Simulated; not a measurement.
**Bands, cutoff and cost in G0W0 for InSe (layers cut from the bulk crystal)**

How do accuracy and time trade against each other in G0W0 on InSe (layers cut from the bulk crystal)?

Main program and level: unnamed code; G0W0 on PBE, plane waves, PAW.

**1. Starting point**

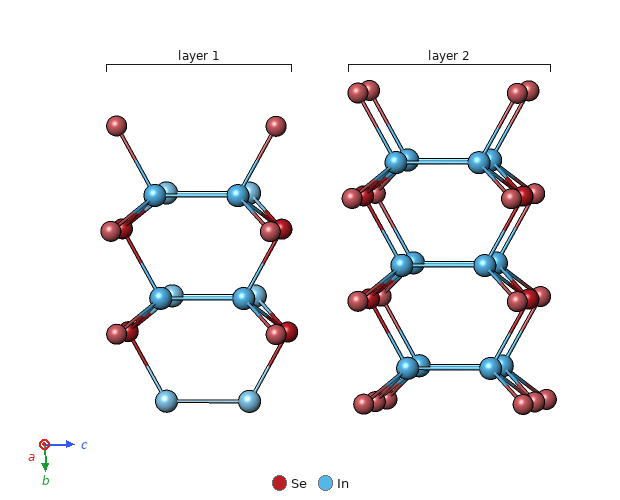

Start, viewed from the side, with the c axis across the page; selenium red, indium blue. 1×2×1 cells are drawn. Some periodic images of atoms are drawn too.

The cell holds 8 atoms: 4 Se and 4 In. Cell: a = 4.033 Å, b = 4.033 Å, c = 50.600 Å, α = 90.0°, β = 90.0°, γ = 120.0°. It derives from InSe. Regions: layer 1, 4 atoms (2 Se and 2 In); layer 2, 4 atoms (2 Se and 2 In). Vacuum lies along c.

Coordinates:

```cif
data_structure
_symmetry_space_group_name_H-M 'P 1'
_symmetry_Int_Tables_number 1
_cell_length_a 4.0333
_cell_length_b 4.0333
_cell_length_c 50.6000
_cell_angle_alpha 90.000
_cell_angle_beta 90.000
_cell_angle_gamma 120.000
_cell_volume 712.84
loop_
_atom_site_label
_atom_site_type_symbol
_atom_site_fract_x
_atom_site_fract_y
_atom_site_fract_z
_atom_site_occupancy
Se1 Se 0.33333 0.66667 0.36468 1
In2 In 0.66667 0.33333 0.39019 1
In3 In 0.66667 0.33333 0.44542 1
Se4 Se 0.33333 0.66667 0.47086 1
Se5 Se 0.66667 0.33333 0.52918 1
In6 In 0.00000 0.00000 0.55458 1
In7 In 0.00000 0.00000 0.60981 1
Se8 Se 0.66667 0.33333 0.63532 1
```

The structure was relaxed with PBE-D3(BJ). The runs that relaxed it are not among those shown. The default PAW set here is soft_2. Its files were made with PBE. The Coulomb interaction is cut off across the vacuum.

**2. 379 empty bands, screening to 38 eV**

Now the one-shot GW correction: screening in the RPA, then the self-energy of the levels asked for.

File input.yaml:

```yaml
crystal:
  lattice:
    - [4.0332661517, 0.0, 0.0]
    - [-2.0166330758, 3.4929109476, 0.0]
    - [0.0, 0.0, 50.6]
  atoms:
    - { symbol: Se, position: [0.3333333333, 0.6666666667, 0.3646777383] }
    - { symbol: In, position: [0.6666666667, 0.3333333333, 0.3901887342] }
    - { symbol: In, position: [0.6666666667, 0.3333333333, 0.4454208876] }
    - { symbol: Se, position: [0.3333333333, 0.6666666667, 0.4708554273] }
    - { symbol: Se, position: [0.6666666667, 0.3333333333, 0.5291778991] }
    - { symbol: In, position: [0.0, 0.0, 0.5545785117] }
    - { symbol: In, position: [0.0, 0.0, 0.6098095269] }
    - { symbol: Se, position: [0.6666666667, 0.3333333333, 0.6353222617] }
  periodic: [true, true, false]
kpoints:
  mp_grid: { grid: [6, 6, 1] }
hamiltonian:
  xc: pbe
scf:
  occupations: { method: fixed }
gw:
  n_empty_bands: 379
  ecut_chi: 38
  qp_bands: [v2, c2]
  qp_kpoints: band_edges
  screening: { model: contour_deformation }
```

Started as:

```console
> dft run input.yaml --threads 3 --pin off --max-ram 92160MiB --backend cuda --events-out ev --progress --plain --runs-dir out --devices 1 --max-vram 13GiB
```

Numbers of over 12 decimals in the logs are rounded to 6 here.

The log of the run:

```text
GPUs: using 1 of 1 available (devices: 1).
Engine: dft, x86_64-unknown-linux-gnu
Pseudopotentials: kind: paw
Pseudopotential: Se, paw, valence charge 16, recommended cutoff 420 eV (normal), Se.paw
Pseudopotential: In, paw, valence charge 13, recommended cutoff 420 eV (normal), In.paw
Functional definition: PBE
  parameter kappa = 0.804
  parameter beta = 0.066725
  exchange = pbe_x(kappa = kappa, mu = beta*pi^2/3)
  correlation = pbe_c(beta = beta)
device memory: the entry about to start is reckoned to put 5.4 GiB on a device that reports 49.4 GiB free (of which the cap on the GPU budget leaves the run 13.0 GiB)
GPU FFT provider: cuFFT
GPU libraries: cuBLAS 13.8.2, cuFFT 12.4.0, cuSOLVER 12.3.4
Crystal: 8 atoms, lattice volume = 712.845 Å³
Basis set: ecut = 420 eV, 13993 PW (Γ)
Bands: 70, of which v1, the nominal top of the filled ones, is band 58 counted from 1 (57 counted from 0)
Symmetry: 6 space group operations
Space group: P3m1 (ITA 156), of the structure as read, at distance tolerance 8.9e-5 Å
k-points: 7 of 36 (time reversal used)
Non-local potential: Se, projectors of the file, l = 0: 2, l = 1: 2, l = 2: 3, l = 3: 1
Non-local potential: In, projectors of the file, l = 0: 2, l = 1: 2, l = 2: 2, l = 3: 2
PAW form: soft (Blöchl's): semilocal exchange-correlation on the pseudo side does not see the compensation charge
PAW one-centre angular grid: Se, 590 points (default); XC on 64 Gauss nodes
PAW one-centre angular grid: In, 590 points (default); XC on 64 Gauss nodes
Initial density: superposition of atomic densities (neutral atoms: chi_scale 0, normalization atom), corrected by the library's trained network
Initial wavefunctions: pseudopotential atomic-orbital guess
GPU buffer pool allocated for 262440 grid points (all kernels)
GPU transforms: local potential and band sums: pruned to the plane-wave sphere, on 27×27×360
Functional: x = pbe(κ = 0.804, μ = 0.219515), c = pbe(β = 0.066725)
SCF iter   1: F=—  HF=-44271.809390 eV  |F-HF|=—  |Δ(HF+E_count)|=         —  Δρ=1.20e-3  dr2=7.25e-2  ethr=1.77e-3  ⟨swp⟩=6.4  Hψ=1794  notcnv=0  defer=69
preconditioner: auto → Resta (q_TF=auto, 2.016 Å⁻¹)  ε∞=1.8  [insulator: Δε(μ)=1.087 eV  Ē_g=13.907 eV  n_scr=122 (ndim 8)  ℏωp=12.1 eV  f_vac=0.664  ε∞_Penn≈1.8  vacuum switching on, ρ_ref=1.4e-2 e/Å³]
SCF iter   2: F=—  HF=-44271.822814 eV  |F-HF|=—  |Δ(HF+E_count)|=   1.34e-2  Δρ=1.42e-3  dr2=2.18e-1  ethr=6.25e-5  ⟨swp⟩=3.7  Hψ=950  notcnv=0  defer=70
SCF iter   3: F=—  HF=-44271.801201 eV  |F-HF|=—  |Δ(HF+E_count)|=   2.16e-2  Δρ=3.43e-4  dr2=4.36e-3  ethr=6.25e-5  ⟨swp⟩=3.6  Hψ=542  notcnv=0  defer=70
SCF iter   4: F=—  HF=-44271.801196 eV  |F-HF|=—  |Δ(HF+E_count)|=   5.24e-6  Δρ=1.80e-4  dr2=4.15e-4  ethr=3.76e-6  ⟨swp⟩=3.1  Hψ=841  notcnv=0  defer=70
SCF iter   5: F=—  HF=-44271.801338 eV  |F-HF|=—  |Δ(HF+E_count)|=   1.43e-4  Δρ=7.85e-5  dr2=2.21e-4  ethr=3.58e-7  ⟨swp⟩=3.0  Hψ=755  notcnv=0  defer=70
SCF iter   6: F=—  HF=-44271.801355 eV  |F-HF|=—  |Δ(HF+E_count)|=   1.63e-5  Δρ=5.32e-5  dr2=1.49e-4  ethr=1.91e-7  ⟨swp⟩=2.4  Hψ=567  notcnv=0  defer=70
SCF iter   7: F=—  HF=-44271.801356 eV  |F-HF|=—  |Δ(HF+E_count)|=   1.62e-6  Δρ=2.08e-5  dr2=1.55e-5  ethr=1.29e-7  ⟨swp⟩=1.9  Hψ=457  notcnv=0  defer=70
SCF iter   8: F=—  HF=-44271.801361 eV  |F-HF|=—  |Δ(HF+E_count)|=   4.67e-6  Δρ=1.09e-5  dr2=1.03e-6  ethr=1.33e-8  ⟨swp⟩=2.6  Hψ=754  notcnv=0  defer=70
SCF iter   9: F=—  HF=-44271.801361 eV  |F-HF|=—  |Δ(HF+E_count)|=   5.63e-7  Δρ=4.48e-6  dr2=4.77e-7  ethr=8.88e-10  ⟨swp⟩=3.0  Hψ=905  notcnv=0  defer=70
SCF iter  10: F=—  HF=-44271.801362 eV  |F-HF|=—  |Δ(HF+E_count)|=   9.78e-8  Δρ=3.89e-6  dr2=3.03e-7  ethr=4.11e-10  ⟨swp⟩=2.4  Hψ=710  notcnv=0  defer=70
SCF iter  11: F=-44271.801361 eV  HF=-44271.801362 eV  |F-HF|=3.25e-8  |Δ(HF+E_count)|=   6.08e-8  Δρ=1.76e-6  dr2=4.06e-8  ethr=8.62e-11  ⟨swp⟩=19.7  Hψ=2950  notcnv=0
SCF 1 converged in 11 iterations: F = -44271.801361 eV  dr2 = 4.06e-8
  greatest PAW one-centre occupation: 1.000 electrons in one spin orbital (limit 2), on the Se atom at site 4 (counted from 0), in its partial waves of l = 2
device memory: the entry about to start is reckoned to put 6.4 GiB (of the 6.6 GiB reckoned in all, the device holds 0.2 GiB already) on a device that reports 48.7 GiB free (of which the cap on the GPU budget leaves the run 12.8 GiB)
NSCF: frozen V_eff on 7 k-points
the band table was solved once the SCF had ended and its energy, with any forces and stress, was formed, with the checks that follow a solve (2516 applications of the Hamiltonian). They found nothing against the state; the energy, forces and stress were not computed again (output.eigenvalues in the input reference)
device memory: the entry about to start is reckoned to put 8.7 GiB on a device that reports 48.0 GiB free (of which the cap on the GPU budget leaves the run 13.0 GiB)
NSCF: frozen V_eff on 7 k-points
G₀W₀ screening: q 1/7
[... further progress lines ...]
SCF converged after 11 iterations
Free energy (F): -44271.801361 eV
Harris-Foulkes:  -44271.801362 eV  (|F-HF|=3.25e-8)
Internal energy: -44271.801361 eV  (E = F + TS)
E sigma→0 (E₀):  -44271.801361 eV
Fermi energy:    -5.677758 eV
--- Per-component energies (eV) ---
  E_band       = -3271.816433
  E_kinetic    = 1444.194795
  E_local      = -637635.827091  (includes V_loc(G=0)·N_el)
  E_nonlocal   = -914.110472
  E_hartree    = 317480.359769
  E_xc         = -1276.810811
  E_vxc        = -788.111869  (∫ρ·V_xc dr)
  E_paw        = -24265.531640  (= ΣΔE_a)
  E_vpaw       = -338.659813  (= ΣTr[D̂ρ^β])
  E_aug_tail   = -0.002302  (compensation charges beyond the density's cutoff)
  E_ewald      = 300895.926391
  E_smearing   = -0.000000  (= −TS)
  E_closure    = -0.000000  (closes the sum)
  Σ components = -44271.801361   (vs F -44271.801361, Δ=0.00e0)
--- Band table (eV; the first three rows and the last of 7) ---
  k-point 0: bands = [... 54 lower, -6.4077, -6.3558, -6.3558, -5.6915, -4.5947, -3.8820, -3.1676, -3.0947, ... 8 higher]
  k-point 1: bands = [... 54 lower, -6.6897, -6.6009, -6.1433, -5.6778, -3.5629, -3.3196, -2.5208, -2.4393, ... 8 higher]
  k-point 2: bands = [... 54 lower, -7.1649, -7.0429, -6.4197, -6.2625, -3.6528, -3.5202, -3.3304, -3.1616, ... 8 higher]
  k-point 6: bands = [... 54 lower, -7.3821, -7.2603, -7.0695, -6.9049, -3.4910, -3.4040, -2.9002, -2.8605, ... 8 higher]
  ° read free of the cell's end (the report's vacuum.weakly_bound_levels)
--- G₀W₀: contour deformation, 7 samples at zero and on the imaginary axis and 2 off it, 36 q-points, 379 empty bands' worth ---
  eigenvalues of the whole cell's RPA ε∞ on this k-mesh (on a slab, of 1 + 4πα/V) = 1.2843, 3.4322, 3.4322; static W/v taken at q = 0 is 0.428708
  gw.qp_kpoints: band_edges: 6 of 7 stored k-points solved, in 1 pass; an edge of the gap read off the rows below is read off those points alone
    valence top: of the k-points left out ik 5 came nearest to being solved in a further pass, in band 58 (counted from 1, as in the quasiparticle table): it holds the edge there only if its correction is more favourable than any solved in that band by at least 0.922 eV; those differ by 0.195 eV
    conduction bottom: of the k-points left out ik 5 came nearest to being solved in a further pass, in band 59 (counted from 1, as in the quasiparticle table): it holds the edge there only if its correction is more favourable than any solved in that band by at least 1.022 eV; those differ by 0.533 eV
  `?` marks the rows in doubt; gw_qp.tsv's column doubts and the gw_qp event give each row's grounds
    ik  band        ε_KS         Σx   Σc(E_QP)       V_xc       Z   E_QP_lin       E_QP  E_QP is
     0    57     -6.3558   -17.9434     2.0746   -15.6742  0.7475    -6.5514    -6.5504  root
     0    58     -5.6915   -15.2975     1.3002   -13.8347  0.7540    -5.8547    -5.8542  root
     0    59     -4.5947   -10.3834    -2.4934   -13.4877  0.7776    -3.9773    -3.9838  root
     0    60     -3.8820   -10.6342    -2.6171   -14.0004  0.7643    -3.1353    -3.1329  root
     1    57     -6.1433   -15.5834     1.6833   -13.5852  0.7454    -6.4615    -6.4582  root
     1    58     -5.6778   -16.0733     1.5389   -14.3284  0.7536    -5.8846    -5.8837  root
     1    59     -3.5629   -10.8789    -2.8087   -14.4986  0.7667    -2.7371    -2.7519  root
     1    60     -3.3196   -10.8065    -2.9343   -14.5866  0.7612    -2.4439    -2.4738  root ?
     2    57     -6.4197   -15.5713     1.7047   -13.5494  0.7454    -6.7398    -6.7368  root
     2    58     -6.2625   -15.6000     1.6271   -13.6848  0.7494    -6.5526    -6.5505  root
     2    59     -3.6528    -7.6529    -3.0935   -11.2464  0.7788    -3.1473    -3.1528  root
     2    60     -3.5202    -9.3524    -3.0265   -13.1071  0.7695    -2.7786    -2.7921  root
     3    57     -6.9362   -15.1159     1.7834   -12.9583  0.7411    -7.3157    -7.3104  root
     3    58     -6.8172   -15.0338     1.7008   -12.9752  0.7449    -7.1785    -7.1749  root
     3    59     -3.9274    -8.7596    -2.9619   -12.3199  0.7776    -3.3215    -3.3290  root
     3    60     -3.8490    -8.6295    -2.9265   -12.1250  0.7749    -3.2729    -3.2801  root
     4    57     -6.1530   -15.7522     1.6656   -13.7961  0.7483    -6.4457    -6.4435  root
     4    58     -6.0265   -16.0821     1.6716   -14.1558  0.7503    -6.2828    -6.2813  root
     4    59     -3.0546   -10.8500    -3.1013   -14.8695  0.7596    -2.1115    -2.1364  root
     4    60     -2.9164   -10.9435    -3.1723   -15.0386  0.7561    -1.9546    -1.9935  root
     6    57     -7.0695   -14.8472     1.6755   -12.7910  0.7475    -7.4545    -7.4502  root
     6    58     -6.9049   -15.4782     1.7987   -13.3416  0.7468    -7.2463    -7.2429  root
     6    59     -3.4910    -7.1472    -3.0195   -10.5523  0.7748    -3.1021    -3.1055  root
     6    60     -3.4040    -7.0168    -3.0267   -10.4014  0.7739    -3.0429    -3.0462  root
```

Run time: 48 s. Hardware: 1 × NVIDIA H100 80GB HBM3 (shared by 6 runs) with 3 threads of AMD EPYC 7R13 (Zen 3), shared host; peak memory 2.3 GiB; 82 s of CPU time.

The column dr2 measures how far the density is from self-consistency, as an energy; F and HF (Harris–Foulkes) agree once it is small.

Numbers from this step:

```yaml
bands_summed: 437
plane_waves_in_the_screening_matrix: 351
q_points_in_the_mesh: 36
g0w0_gap_on_the_mesh: 1.870 eV
k_of_the_valence_top: 0, 0, 0
k_of_the_conduction_bottom: 0, 0, 0
starting_gap_on_the_mesh: 1.083 eV
z_at_the_valence_top: 0.7540
z_at_the_conduction_bottom: 0.7776
least_direct_g0w0_gap_on_the_computed_points: 1.870 eV
```

The gap on the mesh goes from 1.08 eV to 1.87 eV, a correction of +0.79 eV. Between the two edge states, bare exchange in place of the xc potential would open the gap by 4.57 eV, and correlation takes back 3.79 eV.

**3. 947 empty bands, screening to 70 eV**

Bands and screening cutoff are moved together, since each hides the error of the other.

Edit input.yaml of step 2 so:

```diff
@@ -21,5 +21,6 @@
   occupations: { method: fixed }
+  convergence: { dr2_threshold: 1.0e-10 }
 gw:
-  n_empty_bands: 379
-  ecut_chi: 38
+  n_empty_bands: 947
+  ecut_chi: 70.0
   qp_bands: [v2, c2]
```

The log of the run:

```text
GPUs: using 1 of 1 available (devices: 1).
[...]
GPU FFT provider: cuFFT
GPU libraries: cuBLAS 13.8.2, cuFFT 12.4.0, cuSOLVER 12.3.4
Crystal: 8 atoms, lattice volume = 712.845 Å³
Basis set: ecut = 420 eV, 13993 PW (Γ)
Bands: 70, of which v1, the nominal top of the filled ones, is band 58 counted from 1 (57 counted from 0)
[... 1 set-up line as in the run before ...]
[...]
k-points: 7 of 36 (time reversal used)
[...]
GPU buffer pool allocated for 262440 grid points (all kernels)
[...]
SCF iter   1: F=—  HF=-44271.809390 eV  |F-HF|=—  |Δ(HF+E_count)|=         —  Δρ=1.20e-3  dr2=7.25e-2  ethr=1.77e-3  ⟨swp⟩=6.4  Hψ=1794  notcnv=0  defer=69
[...]
SCF iter  15: F=-44271.801362 eV  HF=-44271.801362 eV  |F-HF|=0.00e0  |Δ(HF+E_count)|=  1.09e-10  Δρ=4.36e-8  dr2=3.06e-11  ethr=1.00e-12  ⟨swp⟩=20.3  Hψ=3196  notcnv=0
SCF 1 converged in 15 iterations: F = -44271.801362 eV  dr2 = 3.06e-11
[...]
NSCF: frozen V_eff on 7 k-points
[...]
G₀W₀ screening: q 1/7
[... further progress lines ...]
SCF converged after 15 iterations
Free energy (F): -44271.801362 eV
[...]
Internal energy: -44271.801362 eV  (E = F + TS)
E sigma→0 (E₀):  -44271.801362 eV
Fermi energy:    -5.677785 eV
[...]
--- Band table (eV; the first three rows and the last of 7) ---
  k-point 0: bands = [... 54 lower, -6.4078, -6.3559, -6.3559, -5.6915, -4.5948, -3.8821, -3.1677, -3.0947, ... 8 higher]
  k-point 1: bands = [... 54 lower, -6.6897, -6.6009, -6.1433, -5.6778, -3.5629, -3.3197, -2.5209, -2.4393, ... 8 higher]
  k-point 2: bands = [... 54 lower, -7.1649, -7.0430, -6.4197, -6.2625, -3.6528, -3.5203, -3.3304, -3.1617, ... 8 higher]
  k-point 6: bands = [... 54 lower, -7.3822, -7.2602, -7.0696, -6.9049, -3.4910, -3.4041, -2.9002, -2.8605, ... 8 higher]
  ° read free of the cell's end (the report's vacuum.weakly_bound_levels)
[...]
0    57     -6.3559   -17.9434     1.7714   -15.6742  0.7417    -6.8600    -6.8536  root
     0    58     -5.6915   -15.2975     1.0266   -13.8347  0.7490    -6.1318    -6.1277  root
     0    59     -4.5948   -10.3834    -2.7532   -13.4877  0.7741    -4.2418    -4.2437  root
     0    60     -3.8821   -10.6341    -2.9010   -14.0004  0.7602    -3.4234    -3.4169  root
     1    57     -6.1433   -15.5834     1.4302   -13.5852  0.7409    -6.7310    -6.7112  root
     1    58     -5.6778   -16.0733     1.2469   -14.3284  0.7483    -6.1814    -6.1758  root
     1    59     -3.5629   -10.8789    -3.1123   -14.4986  0.7629    -3.0504    -3.0556  root
     1    60     -3.3197   -10.8064    -3.2356   -14.5866  0.7570    -2.7669    -2.7751  root
[...]
6    57     -7.0696   -14.8472     1.4051   -12.7910  0.7453    -7.7340    -7.7207  root
     6    58     -6.9049   -15.4781     1.5238   -13.3415  0.7432    -7.5294    -7.5177  root
     6    59     -3.4910    -7.1473    -3.1792   -10.5523  0.7737    -3.2641    -3.2651  root
     6    60     -3.4041    -7.0168    -3.1717   -10.4014  0.7729    -3.1902    -3.1912  root
```

Wall time 86 s (1 × NVIDIA H100 80GB HBM3 (shared by 6 runs) with 3 threads); peak memory 4.2 GiB; 2 min of CPU time.

Numbers from this step:

| Quantity | Value |
| --- | --- |
| bands summed | 1005 |
| plane waves in the screening matrix | 951 |
| q-points in the mesh | 36 |
| G0W0 gap on the mesh | 1.884 eV |
| k of the valence top | 0, 0, 0 |
| k of the conduction bottom | 0, 0, 0 |
| starting gap on the mesh | 1.083 eV |
| Z at the valence top | 0.7490 |
| Z at the conduction bottom | 0.7741 |
| least direct G0W0 gap on the computed points | 1.884 eV |

Against the run with 6×6×1 mesh, 379 empty bands, screening to 38 eV, the gap moves by +0.014 eV.

**4. The runs together**

Times are wall times on 1 × NVIDIA H100 80GB HBM3 (shared by 6 runs) with 3 threads of AMD EPYC 7R13 (Zen 3), shared host, good to a factor of about two.

```csv
mesh,files,frequency,bands summed,cutoff (eV),start (eV),G0W0 (eV),time,host memory (GiB)
6×6×1,default PAW,contour deformation,437,38,1.083,1.870,48 s,2.3
6×6×1,default PAW,contour deformation,1005,70,1.083,1.884,86 s,4.2
```

The parts of the quasiparticle energy at the two band edges (eV; QP = start + Σx + Σc − Vxc):

```csv
run,edge,start,Σx,Σc,Vxc,Z,QP
437 bands,valence top,-5.69,-15.30,1.30,-13.83,0.75,-5.85
437 bands,conduction bottom,-4.59,-10.38,-2.49,-13.49,0.78,-3.98
1005 bands,valence top,-5.69,-15.30,1.03,-13.83,0.75,-6.13
1005 bands,conduction bottom,-4.59,-10.38,-2.75,-13.49,0.77,-4.24
```

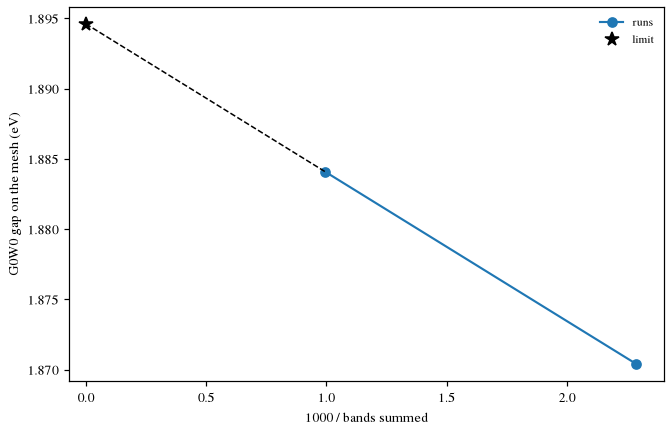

The gap against one over the number of bands; the dashed line carries the two highest rungs to the limit.

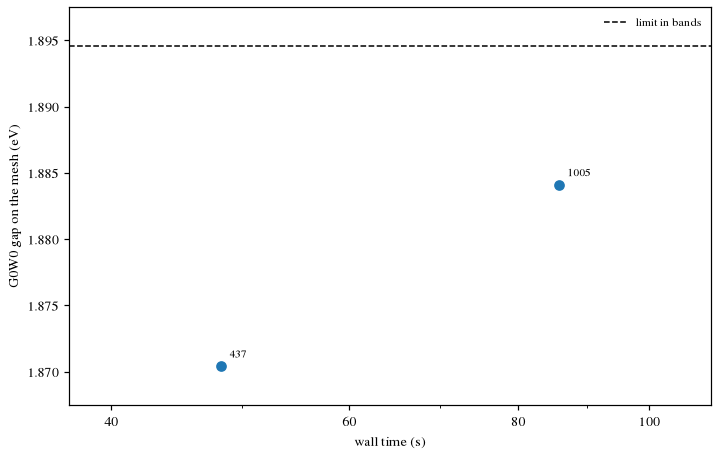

Result against wall time.

**5. Results**

| Item | Value |
| --- | --- |
| 437 bands, 38 eV | 1.870 eV |
| 1005 bands, 70 eV | 1.884 eV |
| estimated limit in bands and cutoff | 1.89 eV |
| mesh and start | 6×6×1, PBE |

In words: A line in one over the bands through the two rungs gives 1.89 eV, +0.01 eV from the top rung; with two points alone it is an unchecked estimate. The rungs stand 0.02 eV (437 bands) and 0.01 eV (1005 bands) from it. From 437 to 1005 bands the gap moves by +0.01 eV. Σc changes by −0.27 eV at the valence top and −0.26 eV at the conduction bottom, so the levels themselves move more than the gap between them. The 6×6×1 mesh misses a band edge: over a band path and its finer mesh (run apart) the PBE gap is 1.03 eV, so the G0W0 gap over the zone may lie about 0.05 eV below its value on the mesh. The mesh in the plane is coarse for a sheet; gap and any exciton binding can still move on denser ones. The many-body steps are scalar-relativistic: spin-orbit coupling is not in them.

[Paths, hosts, dates, memory and timing lines, banners, echoed tables and standing remarks are left out of the program output.]

[Logs are printed without paths, hosts, clocks, repeated set-up lines and the standing remarks that a program may print on its own settings, such as how far it seeks lower states.]

[Runs of the session that timed out or met a known fault of the program may be left out.]

[Cells called generated may have been cut or substituted from an entry of the Crystallography Open Database or the Materials Project.]

[Hosts, paths, dates, database ids (printed as entryN), source tags and the programs' standing remarks are cut or masked in the printed files.]
